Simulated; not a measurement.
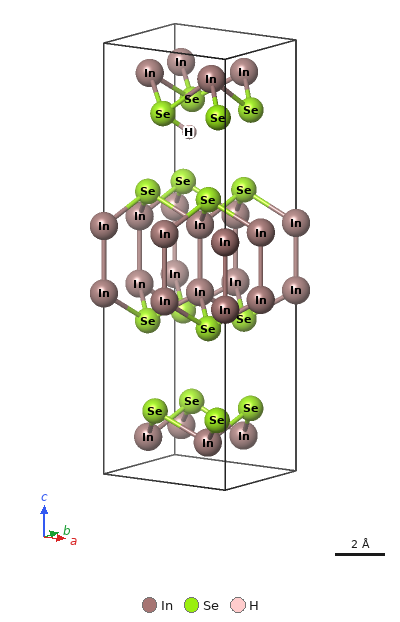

The structure as given in the input (ball-and-stick view of the cell of the calculation, seen slightly off an axis).

**Single-point calculation of In16HSe16 (part 1 of 2)**

In16HSe16 (defect cell, 33 atoms in the cell), computed with DFT PBE, scalar-relativistic, plane waves, PAW, spin-polarised.

The structure derives from a Materials Project entry.

Input file
```yaml
crystal:
  lattice:
    - [8.094659, 0.0, 0.0]
    - [-4.047329, 7.01018, 0.0]
    - [0.0, 0.0, 18.052065]
  atoms:
    - { symbol: In, position: [0.0002591703, 0.0009733186, 0.5753130438] }
    - { symbol: In, position: [0.0012624686, 0.5023269395, 0.5755348317] }
    - { symbol: In, position: [0.5001023517, 0.0007066862, 0.5755427428] }
    - { symbol: In, position: [0.5001732775, 0.5021810169, 0.574547096] }
    - { symbol: In, position: [-2.24799e-05, 0.0011750043, 0.4190177124] }
    - { symbol: In, position: [0.0006672062, 0.5014918425, 0.4192312399] }
    - { symbol: In, position: [0.5000227575, 0.0008440533, 0.4192872584] }
    - { symbol: In, position: [0.5001028122, 0.5012069351, 0.4183133503] }
    - { symbol: In, position: [0.1736711781, 0.3505706033, 0.9212936993], spin: 0.01 }
    - { symbol: In, position: [0.1479742226, 0.8367428521, 0.9238429906], spin: 0.08 }
    - { symbol: In, position: [0.6838307379, 0.347065681, 0.9266975369] }
    - { symbol: In, position: [0.6650720575, 0.8396802248, 0.9202132679] }
    - { symbol: In, position: [0.171454398, 0.3322691645, 0.077856852] }
    - { symbol: In, position: [0.1583859932, 0.8216571866, 0.0824570927], spin: 0.04 }
    - { symbol: In, position: [0.6634396535, 0.3313785939, 0.0829752223] }
    - { symbol: In, position: [0.6656003842, 0.8323745579, 0.0768717073] }
    - { symbol: Se, position: [0.3631955248, 0.2130068852, 0.8405951134], spin: 0.01 }
    - { symbol: Se, position: [0.3289335884, 0.684451329, 0.8509224992], spin: 0.02 }
    - { symbol: Se, position: [0.8391437879, 0.176474563, 0.8507158633] }
    - { symbol: Se, position: [0.8218995987, 0.6682447699, 0.8456365241], spin: 0.02 }
    - { symbol: Se, position: [0.3287358933, 0.1600716618, 0.1513095857] }
    - { symbol: Se, position: [0.3368919752, 0.6623262037, 0.1513431122], spin: 0.04 }
    - { symbol: Se, position: [0.8371036148, 0.1661132976, 0.1485322618] }
    - { symbol: Se, position: [0.8228233545, 0.6633152548, 0.1534533265], spin: 0.03 }
    - { symbol: Se, position: [0.167501217, 0.3346613029, 0.6469423039] }
    - { symbol: Se, position: [0.1671420485, 0.8353835309, 0.6474652255] }
    - { symbol: Se, position: [0.6668451002, 0.3355116047, 0.6465226917] }
    - { symbol: Se, position: [0.6671293031, 0.8346610679, 0.6472815525] }
    - { symbol: Se, position: [0.1661956965, 0.3342223874, 0.3472454817] }
    - { symbol: Se, position: [0.1669109452, 0.834630032, 0.3474509996] }
    - { symbol: Se, position: [0.6673369297, 0.3340157542, 0.3476638376] }
    - { symbol: Se, position: [0.6669965108, 0.8350937936, 0.3471903624] }
    - { symbol: H, position: [0.4774187553, 0.3906582242, 0.7939367677], spin: 0.04 }
magnetization:
  spin_polarized: true
basis:
  ecutwfc: 420
  fft_grid_basis: typed
kpoints:
  mp_grid: { grid: [3, 3, 1] }
hamiltonian:
  xc: pbe
scf:
  occupations: { method: gaussian, width: 0.05 }
  n_extra_bands: 13
output:
  forces: true
  stress: false
  eigenvalues: true
  bader: false
  write_density: false
  volumetric_format: npy
  populations: true
  band_densities:
    - { e_range: [-0.25, 0.25] }
    - { e_range: [-1.2, 0.0] }
    - { e_range: [0.0, 1.2] }
  dos:
    e_range: [-30, 8]
    de: 0.02
    method: { smearing: { sigma: 0.03, scheme: gaussian } }
    projected: { site_lists: { H: [H], In: [In], Se: [Se] } }
checkpoint:
  read: start.run
  write: ck
  compress: false
  write_wavefunctions: false
  write_every: 100000
```

Machine: 4 threads of Arm Neoverse V2, 24 GiB of memory available, shared host.

Command:
```bash
dft run input.yaml --threads 4 --pin off --max-ram 10240MiB --backend cpu --events-out ev --progress --plain --runs-dir out
```

What the program printed
```
Warning: the band count 246 (scf.n_extra_bands) hosts the net moment |M| = 0.2900 μB (N_el = 465) but caps the reachable moment at 2·n_bands − N_el = 27.0000 μB, below the 280 bands that the automatic rule leaves for it — a moment growing past the seed, or the majority channel's smearing tail, pins there with fewer empty majority states than that count leaves; raise or omit scf.n_extra_bands unless the cap is intended
Warning: checkpoint.read: spin seed differs: saved 8ecb125b1f8a…, current bc50b7283371…; the loaded state replaces the seed-built initial guess (but the starting_ns of a DFT+U solve that opens without the state's occupation matrices), so the run may converge into the producing seed's basin, or, where the symmetry group that follows from this deck's starting moments and starting_ns does not hold the saved magnetisation, lose that magnetisation at its first build. Where atoms have moved since the state was saved, this difference can also decide whether moments are moved with them. A self-consistent run of this deck without the state starts from its starting moments and, under a DFT+U term, its starting_ns
scf.n_extra_bands = 13 over 233 filled bands (N_el = 465.0): the run solves 246 bands
Engine: dft, aarch64-unknown-linux-gnu
Pseudopotentials: kind: paw
Pseudopotential: In, paw, valence charge 13, recommended cutoff 420 eV (normal), In.paw
Pseudopotential: Se, paw, valence charge 16, recommended cutoff 420 eV (normal), Se.paw
Pseudopotential: H, paw, valence charge 1, recommended cutoff 420 eV (normal), H.paw
Functional definition: PBE
  parameter kappa = 0.804
  parameter beta = 0.06672455060314922
  exchange = pbe_x(kappa = kappa, mu = beta*pi^2/3)
  correlation = pbe_c(beta = beta)
Crystal: 33 atoms, lattice volume = 1024.365 Å³
Basis set: ecut = 420 eV, 20083 PW (Γ), exchange–correlation on 120×120×250 points (8 copies of the dense FFT grid, shifted against one another)
Bands: 246, of which v1, the nominal top of the filled ones, is band 233 counted from 1 (232 counted from 0)
Symmetry: 1 space group operations
Space group: P1 (ITA 1), of the structure as read, at distance tolerance 1.0e-4 Å
Magnetic group: BNS 1.1 (UNI 1), of the structure as read, at distance tolerance 1.0e-4 Å
k-points: 5 of 9 (time reversal used)
Non-local potential: In, projectors of the file, l = 0: 2, l = 1: 2, l = 2: 2, l = 3: 2
Non-local potential: Se, projectors of the file, l = 0: 2, l = 1: 2, l = 2: 3, l = 3: 1
Non-local potential: H, projectors of the file, l = 0: 2, l = 1: 1
PAW form: soft (Blöchl's): semilocal exchange-correlation on the pseudo side does not see the compensation charge
PAW one-centre angular grid: In, 590 points (default); XC on 64 Gauss nodes
PAW one-centre angular grid: Se, 590 points (default); XC on 64 Gauss nodes
PAW one-centre angular grid: H, 110 points (default); XC on 64 Gauss nodes
Initial density: read from a saved state, or passed on in memory by an earlier SCF of this step, an earlier step, the calling program or the single point that the run made first
Stability of the state it starts from, as read at its close in the collinear treatment: not read negative (Ritz values of 1 − χ₀K, real part plus size of imaginary part, from 0.80 to 0.88, by its mixing steps under no symmetry); its run was given moments
Starting moments: Σ|m| = 0.29 μB on 9 of 33 sites; this step starts from the density that it was given
Initial wavefunctions: pseudopotential atomic-orbital guess
Functional: x = pbe(κ = 0.804, μ = 0.2195149727645171), c = pbe(β = 0.06672455060314922)
iter 1 solved again at ethr=1.05e-8 eV; its pass at ethr=3.10e-3 eV (dr2=4.88e-5 eV) is discarded
SCF iter   1: F=—  HF=-177101.735294 eV  |F-HF|=—  |Δ(HF+E_count)|=         —  Δρ=3.90e-7 (↑3.73e-7 ↓3.90e-7)  dr2=2.07e-8  dr2_m=2.96e-10  M=0.763 μB ∫|m|=0.815 μB  β_m=0.30  ethr=1.05e-8  ⟨swp⟩=4.0  Hψ=18185  notcnv=0
preconditioner: auto → Resta (q_TF=auto, 2.392 Å⁻¹)  ε∞=3.9  [insulator: Δε(μ)=0.076 eV  Ē_g=11.950 eV  σ=0.050 eV  W_gap=0.72  n_scr=222 (ndim 8)  ℏωp=20.3 eV  f_vac=0.140  D(μ)=3.73/eV (n_scr^D=4)  ε∞_Penn≈3.9]
spin=Collinear: Resta preconditioning applied to the charge; magnetization (m = ρ↑ − ρ↓) channel mixes plain (no charge-response kernel on spin).
SCF iter   2: F=-177101.735294 eV  HF=-177101.735294 eV  |F-HF|=1.05e-9  |Δ(HF+E_count)|=   1.12e-8  Δρ=2.88e-7 (↑2.59e-7 ↓2.88e-7)  dr2=9.53e-9  dr2_m=1.93e-10  M=0.763 μB ∫|m|=0.815 μB  ethr=4.45e-12  ⟨swp⟩=4.8  Hψ=8756  notcnv=0
SCF 1 converged in 2 iterations: F = -177101.735294 eV  dr2 = 9.53e-9
  greatest PAW one-centre occupation: 1.000 electrons in one spin orbital (limit 2), on the Se atom at site 16 (counted from 0), in its partial waves of l = 2
NSCF: frozen V_eff on 5 k-points
SCF converged after 2 iterations
Magnetization: 0.7630 μB (232.8815 up, 232.1185 down)
Absolute magnetization: 0.8100 μB (∫|ρ↑−ρ↓|, with the PAW one-centre terms)
Spin contamination: 0.0029 ħ² per cell (⟨S²⟩ above its minimum at these occupations)
Per-site moments (μB) at R_I (Å): [(0.0005921098472836285, 1.10135598830183), (0.0007573387265072284, 1.1020266306286044), (0.0007194247288180424, 1.1013734377888704), (0.0010489365210776605, 1.102747927294677), (0.000586124765509205, 1.1014297349295565), (0.0005717888542621845, 1.1014091882208596), (0.0007376974182861328, 1.1012091821439047), (0.0010511028432148247, 1.1008953820884952), (0.005798051826378494, 1.0992140616357506), (0.08245060431587496, 1.107151187793611), (0.004856188470179843, 1.0995112399126472), (0.0025327803733209307, 1.100019613280507), (0.0010387996923969642, 1.0988768625119547), (0.039610560497408145, 1.1038701288533137), (0.0018759869978711378, 1.0935543611214478), (0.00016846442422132284, 1.1006299433564564), (0.008061546890367114, 0.6259462784041546), (0.015708669640794936, 1.0992140616357506), (0.002500608356696735, 1.0995112399126472), (0.024137110417627474, 1.100019613280507), (0.0031523681020856633, 1.0935543611214478), (0.03621017474450812, 1.100169595034805), (0.0006958350649023578, 1.0950183904840969), (0.028930743979015374, 1.0941872813503337), (0.0010362242212186284, 1.1022865642411284), (0.000872782929436471, 1.10135598830183), (0.0011772698405404629, 1.102082318605423), (0.0011344121567095696, 1.1013734377888704), (0.0013586797898932565, 1.1010733004396198), (0.0008226376391701962, 1.101688341766352), (0.0014759986573101372, 1.1008953820884952), (0.0015509415315763068, 1.101219222868395), (0.0432524368984221, 0.6259462784041546)]
Free energy (F): -177101.735294 eV
Harris-Foulkes:  -177101.735294 eV  (|F-HF|=1.05e-9)
Internal energy: -177101.730636 eV  (E = F + TS)
E sigma→0 (E₀):  -177101.732965 eV
Entropy (-TS):   -0.004658 eV (-0.141 meV/atom)
Fermi energy:    6.876778 eV
--- Per-component energies (eV) ---
  E_band       = -7763.548443
  E_kinetic    = 5782.670095
  E_local      = -66879.682568  (includes V_loc(G=0)·N_el)
  E_nonlocal   = -3655.095422
  E_hartree    = 30750.247593
  E_xc         = -5113.572653
  E_vxc        = -3160.091318  (∫ρ·V_xc dr)
  E_paw        = -97060.326437  (= ΣΔE_a)
  E_vpaw       = -1351.825249  (= ΣTr[D̂ρ^β])
  E_aug_tail   = -0.010445  (compensation charges beyond the density's cutoff)
  E_ewald      = -40925.960799
  E_smearing   = -0.004658  (= −TS)
  E_closure    = 0.000000  (closes the sum)
  Σ components = -177101.735294   (vs F -177101.735294, Δ=0.00e0)
--- Forces (eV/Å), atoms counted from 1 ---
  atom   1  In    -0.00618620     0.00465696     0.00059844
  atom   2  In     0.00021798     0.00135840     0.00585381
  atom   3  In    -0.00424741     0.01043986     0.00150969
  atom   4  In     0.00334755     0.00546908     0.00993995
  atom   5  In    -0.00104635    -0.00319638    -0.00323822
  atom   6  In     0.00233211     0.00292659    -0.00716997
  atom   7  In     0.00428669    -0.00665296    -0.00497268
  atom   8  In    -0.00337399     0.00791885    -0.00252461
  atom   9  In    -0.00192978     0.00292278     0.00225018
  atom  10  In     0.02910372     0.03765526     0.07548148
  atom  11  In    -0.09144534     0.03991168    -0.08484945
  atom  12  In    -0.03333106     0.00977779     0.05392091
  atom  13  In    -0.01732592     0.01890350    -0.02544948
  atom  14  In    -0.01987002    -0.08221748    -0.04033791
  atom  15  In     0.01380183     0.02091856    -0.06492670
  atom  16  In     0.01346271    -0.01753787     0.00532781
  atom  17  Se    -0.04321376    -0.06828428     0.09824623
  atom  18  Se     0.04394110    -0.05399078    -0.04420470
  atom  19  Se     0.01892264    -0.01309684    -0.01630610
  atom  20  Se     0.14304766     0.03552855     0.11528163
  atom  21  Se    -0.00631201    -0.00316622    -0.00016848
  atom  22  Se     0.03160170     0.01142542     0.02144290
  atom  23  Se    -0.00391221    -0.01437867     0.01092593
  atom  24  Se    -0.02955337     0.02490258     0.04006832
  atom  25  Se    -0.00968993     0.00565028    -0.00950169
  atom  26  Se     0.00571013    -0.00944615    -0.00143361
  atom  27  Se     0.01149136    -0.00796529    -0.01327973
  atom  28  Se    -0.00008704    -0.00988572    -0.00900866
  atom  29  Se     0.00493847     0.00446303     0.00712291
  atom  30  Se     0.00041556    -0.00235300     0.01208818
  atom  31  Se    -0.00589603     0.00646273    -0.00144905
  atom  32  Se    -0.00103741    -0.00372808     0.00718610
  atom  33  H     -0.04816700     0.04460307    -0.13841666
  max |Σ_I F_I| component: 6.74e-6 eV/Å
--- Band table (eV; the first three rows and the last of 10) ---
  k-point 0 ↑: bands = ["-41.7812", "-41.7411", "-41.7215", "-41.6303", "-41.6270", "-41.2465", "-41.2454", "-41.2394", "-41.2378", "-41.2268", "-41.2263", "-41.2232", "-41.2209", "-41.2178", "-41.2134", "-41.2116", "-41.2109", "-41.2073", "-41.2042", "-41.2002", "-41.1985", "-41.1982", "-41.1967", "-41.1908", "-41.1815", "-41.1758", "-41.1749", "-41.1716", "-41.1694", "-41.1667", "-41.1664", "-41.1529", "-41.1477", "-41.1421", "-41.1404", "-41.1403", "-41.1358", "-41.1348", "-41.1324", "-41.1322",
      "-41.1319", "-41.1318", "-41.1315", "-41.1304", "-41.1303", "-41.1289", "-41.1288", "-41.1275", "-41.1274", "-41.1263", "-41.1263", "-41.1231", "-41.1230", "-41.1229", "-41.1211", "-41.1211", "-41.1034", "-41.1033", "-41.1031", "-41.1029", "-41.1023", "-41.1019", "-41.1013", "-41.1007", "-41.0990", "-41.0987", "-41.0984", "-41.0982", "-41.0950", "-41.0948", "-41.0935", "-41.0932", "-41.0924", "-41.0922", "-41.0914", "-41.0905", "-41.0881", "-41.0877", "-41.0843", "-41.0828",
      "-8.7111", "-8.6696", "-8.6442", "-8.6133", "-8.5883", "-8.5876", "-8.5857", "-8.5851", "-8.5753", "-8.5525", "-8.5338", "-8.4962", "-8.4912", "-8.4901", "-8.4880", "-8.4757", "-8.4348", "-8.4223", "-8.4198", "-8.4179", "-8.4101", "-8.3940", "-8.3827", "-8.3672", "-8.3567", "-8.3428", "-8.3353", "-8.3237", "-8.3111", "-8.3058", "-8.3048", "-8.3020", "-8.3007", "-8.3005", "-8.3003", "-8.2733", "-8.2680", "-8.2570", "-8.2507", "-8.2496",
      "-8.2452", "-8.2445", "-8.2428", "-8.2333", "-8.2298", "-8.2297", "-8.2192", "-8.2190", "-8.2121", "-8.1924", "-8.1792", "-8.1651", "-8.1635", "-8.1628", "-8.1613", "-8.1579", "-8.1572", "-8.1564", "-8.1554", "-8.1430", "-8.1409", "-8.1330", "-8.1171", "-8.1163", "-8.1153", "-8.1151", "-8.0619", "-8.0614", "-8.0593", "-8.0535", "-8.0532", "-8.0479", "-8.0312", "-8.0269", "-8.0215", "-7.9844", "-7.9005", "-7.8981", "-7.8974", "-7.8956",
      "-7.4074", "-7.0098", "-6.9387", "-6.8266", "-6.4728", "-5.9893", "-5.9589", "-5.9478", "-5.9158", "-5.8942", "-5.8892", "-5.8864", "-5.8837", "-5.8211", "-5.8194", "-5.8171", "-0.3310", "-0.0800", "-0.0210", "0.0297", "0.0312", "0.0354", "0.0544", "0.2422", "0.4743", "0.6471", "0.6923", "0.7794", "0.7818", "0.7874", "1.4088", "2.2536", "2.6463", "2.8865", "2.9195", "3.0296", "3.0664", "3.0833", "3.1976", "3.7402",
      "3.7583", "3.8206", "3.8799", "3.9263", "3.9529", "3.9920", "4.0158", "4.0256", "4.0338", "4.0480", "4.0513", "4.0619", "4.1024", "4.1930", "4.2112", "4.2212", "4.3412", "4.4179", "4.4352", "4.6107", "4.6222", "4.6454", "4.7715", "4.8760", "4.9015", "4.9768", "4.9871", "5.0387", "5.0404", "5.1092", "5.1102", "5.8424", "6.3433", "6.8212", "7.4824", "7.5461", "7.5581", "7.5797", "7.6591", "7.6720",
      "7.7813", "7.8295", "7.8593", "7.8750", "7.9106", "7.9295"]
```

Cost: the run behind this (33 atoms in its input, 2 SCF iterations) needed 5.2 min of wall time on 4 threads of Arm Neoverse V2. The machine was shared, and the program was a development build.
